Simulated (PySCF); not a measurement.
Single-point calculation of PbO

- system: PbO, multiplicity 3, SMILES [O][Pb]
- method: TPSS/def2-TZVP, UKS, core potentials def2-svp (PySCF 2.14.0)

The geometry is that of the parent species in another charge or spin state.

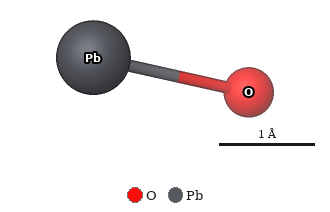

Fig. 1: The structure (ball-and-stick view, seen at a tilt). Sticks mark near contacts. Bond lengths as drawn: O–Pb 1.92 Å.

The input (job.py):
```python
from pyscf import gto, dft

mol = gto.M(
    atom='mol.xyz',
    basis='def2-tzvp',
    max_memory=1860,
    ecp={'Pb': 'def2-svp'},
    verbose=4,
    spin=2,
)

calc0 = dft.UKS(mol, xc='tpss')
calc0.grids.level = 5
calc0.conv_tol = 1e-10
calc0.kernel()
if not calc0.converged:
    calc0 = calc0.newton().run(calc0.mo_coeff, calc0.mo_occ)

e_final = calc0.e_tot
print('Final energy', e_final)
```

File mol.xyz:
```
2

O      0.000000     0.000000     0.000000
Pb     0.000000     0.000000     1.921813
```

Hardware: 1 thread of Arm Neoverse V2, 24 GiB of memory available, shared host.

Run as:
```bash
OMP_NUM_THREADS=1 python job.py
```

What the program printed:
```
PySCF version 2.14.0

[INPUT] num. atoms = 2
[INPUT] num. electrons = 30
[INPUT] charge = 0
[INPUT] spin (= nelec alpha-beta = 2S) = 2
[INPUT] symmetry False subgroup None
[INPUT] Mole.unit = angstrom
[INPUT] Symbol           X                Y                Z      unit          X                Y                Z       unit  Magmom
[INPUT]  1 O      0.000000000000   0.000000000000   0.000000000000 AA    0.000000000000   0.000000000000   0.000000000000 Bohr   0.0
[INPUT]  2 Pb     0.000000000000   0.000000000000   1.921813000000 AA    0.000000000000   0.000000000000   3.631700232629 Bohr   0.0

nuclear repulsion = 48.4621496066058
number of shells = 27
number of NR pGTOs = 137
number of NR cGTOs = 81
basis = def2-tzvp
ecp = {'Pb': 'def2-svp'}

******** <class 'pyscf.dft.uks.UKS'> ********
method = UKS
initial guess = minao
damping factor = 0
level_shift factor = 0
DIIS = <class 'pyscf.scf.diis.CDIIS'>
diis_start_cycle = 1
diis_space = 8
diis_damp = 0
SCF conv_tol = 1e-10
SCF conv_tol_grad = None
SCF max_cycles = 50
direct_scf = True
direct_scf_tol = 1e-13
number electrons alpha = 16  beta = 14
XC library pyscf.dft.libxc version 7.0.0
    S. Lehtola, C. Steigemann, M. J.T. Oliveira, and M. A.L. Marques.,  SoftwareX 7, 1–5 (2018)
XC functionals = tpss
    J. Tao, J. P. Perdew, V. N. Staroverov, and G. E. Scuseria.,  Phys. Rev. Lett. 91, 146401 (2003)
    J. Tao, J. P. Perdew, V. N. Staroverov, and G. E. Scuseria.,  Phys. Rev. Lett. 91, 146401 (2003)
radial grids:
    Treutler-Ahlrichs [JCP 102, 346 (1995); DOI:10.1063/1.469408] (M4) radial grids

becke partition: Becke, JCP 88, 2547 (1988); DOI:10.1063/1.454033
pruning grids: <function nwchem_prune>
grids dens level: 5
symmetrized grids: False
atomic radii adjust function: <function treutler_atomic_radii_adjust>
small_rho_cutoff = 0
Set gradient conv threshold to 1e-05
tot grids = 92032
init E= -236.199442825657

WARN: alpha nocc = 16  HOMO -0.602009150095677 >= LUMO -0.602009150095629

WARN: beta  nocc = 14  HOMO -0.746462241889517 >= LUMO -0.746462241889504

WARN: HOMO -0.602009150095677 >= LUMO -0.746462241889504

cycle= 1 E= -267.219050197198  delta_E=  -31  |g|= 1.36  |ddm|= 7.34
  alpha nocc = 16  HOMO = -0.00904779362318053  LUMO = 0.02823850047496
  beta  nocc = 14  HOMO = -0.184213189676861  LUMO = -0.103929603067787

WARN: HOMO -0.00904779362318053 >= LUMO -0.103929603067787

cycle= 2 E= -266.377235763422  delta_E= 0.842  |g|= 2.08  |ddm|= 4.73
  alpha nocc = 16  HOMO = -0.10276124892868  LUMO = -0.0397215970654159
  beta  nocc = 14  HOMO = -0.16035347533557  LUMO = -0.139398289573801

WARN: HOMO -0.10276124892868 >= LUMO -0.139398289573801

cycle= 3 E= -267.273380458415  delta_E= -0.896  |g|= 1.19  |ddm|= 2.57
  alpha nocc = 16  HOMO = -0.125298971359469  LUMO = -0.0769327291498827
  beta  nocc = 14  HOMO = -0.274345416549681  LUMO = -0.269012686266031

WARN: HOMO -0.125298971359469 >= LUMO -0.269012686266031

cycle= 4 E= -267.961226635957  delta_E= -0.688  |g|= 0.156  |ddm|= 0.899
  alpha nocc = 16  HOMO = -0.129359912013495  LUMO = -0.0732844289827099
  beta  nocc = 14  HOMO = -0.253944493613822  LUMO = -0.223614359099997

WARN: HOMO -0.129359912013495 >= LUMO -0.223614359099997

cycle= 5 E= -267.972156406254  delta_E= -0.0109  |g|= 0.0307  |ddm|= 0.141
  alpha nocc = 16  HOMO = -0.132149046749185  LUMO = -0.0750924182323445
  beta  nocc = 14  HOMO = -0.257685841000854  LUMO = -0.220810151425741

WARN: HOMO -0.132149046749185 >= LUMO -0.220810151425741

cycle= 6 E= -267.97236243502  delta_E= -0.000206  |g|= 0.0221  |ddm|= 0.0574
  alpha nocc = 16  HOMO = -0.132050821271775  LUMO = -0.0745787159642077
  beta  nocc = 14  HOMO = -0.2567948571564  LUMO = -0.220203394319974

WARN: HOMO -0.132050821271775 >= LUMO -0.220203394319974

cycle= 7 E= -267.97250465313  delta_E= -0.000142  |g|= 0.00555  |ddm|= 0.0211
  alpha nocc = 16  HOMO = -0.131796268669873  LUMO = -0.0743150234524173
  beta  nocc = 14  HOMO = -0.2573330811353  LUMO = -0.22083166386669

WARN: HOMO -0.131796268669873 >= LUMO -0.22083166386669

cycle= 8 E= -267.972526707959  delta_E= -2.21e-05  |g|= 0.00116  |ddm|= 0.0119
  alpha nocc = 16  HOMO = -0.131922155797252  LUMO = -0.0743785385883875
  beta  nocc = 14  HOMO = -0.257384859868999  LUMO = -0.22075016865189

WARN: HOMO -0.131922155797252 >= LUMO -0.22075016865189

cycle= 9 E= -267.972529382631  delta_E= -2.67e-06  |g|= 0.00044  |ddm|= 0.00829
  alpha nocc = 16  HOMO = -0.131894894999025  LUMO = -0.0743520275792982
  beta  nocc = 14  HOMO = -0.257322868501852  LUMO = -0.220686814943555

WARN: HOMO -0.131894894999025 >= LUMO -0.220686814943555

cycle= 10 E= -267.972529792379  delta_E= -4.1e-07  |g|= 0.000178  |ddm|= 0.00394
  alpha nocc = 16  HOMO = -0.131891644257806  LUMO = -0.0743561307895959
  beta  nocc = 14  HOMO = -0.257334891042547  LUMO = -0.220721549945509

WARN: HOMO -0.131891644257806 >= LUMO -0.220721549945509

cycle= 11 E= -267.972529825471  delta_E= -3.31e-08  |g|= 1.92e-05  |ddm|= 0.00109
  alpha nocc = 16  HOMO = -0.131892424148248  LUMO = -0.0743585522234511
  beta  nocc = 14  HOMO = -0.25734018977008  LUMO = -0.220727620181528

WARN: HOMO -0.131892424148248 >= LUMO -0.220727620181528

cycle= 12 E= -267.972529825789  delta_E= -3.17e-10  |g|= 4.81e-06  |ddm|= 5.22e-05
  alpha nocc = 16  HOMO = -0.131891949572864  LUMO = -0.0743580745921939
  beta  nocc = 14  HOMO = -0.257339517636336  LUMO = -0.220727124480746

WARN: HOMO -0.131891949572864 >= LUMO -0.220727124480746

cycle= 13 E= -267.972529825821  delta_E= -3.21e-11  |g|= 1.7e-06  |ddm|= 2.89e-05
  alpha nocc = 16  HOMO = -0.131892112315331  LUMO = -0.0743582198438055
  beta  nocc = 14  HOMO = -0.257340053633872  LUMO = -0.220727549797342
```

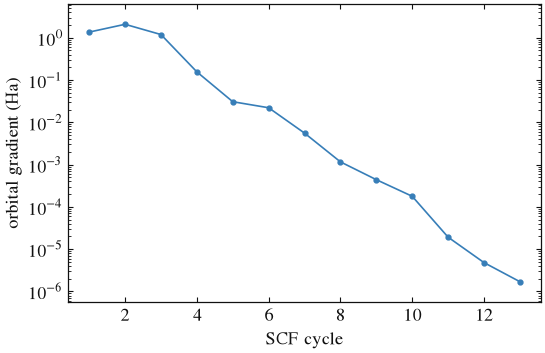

Fig. 2: Convergence of the self-consistent field: orbital gradient against the SCF cycle. The residual falls almost steadily, with no more than small rises.

```
WARN: HOMO -0.131892112315331 >= LUMO -0.220727549797342

Extra cycle  E= -267.972529825829  delta_E= -8.07e-12  |g|= 2.06e-06  |ddm|= 9.58e-06
converged SCF energy = -267.972529825829  <S^2> = 2.0047074  2S+1 = 3.0031366
Final energy -267.9725298258287
```

Summary:

- outcome: converged
- total energy: −267.972530 hartree
- basis functions: 81
- ⟨S²⟩: 2.005
- dipole moment: 1.60 D
- wall time: 25 s
- peak memory: 0.42 GiB

Notes:

Further notes kept with the run: logged alpha LUMO and gap are faulty.
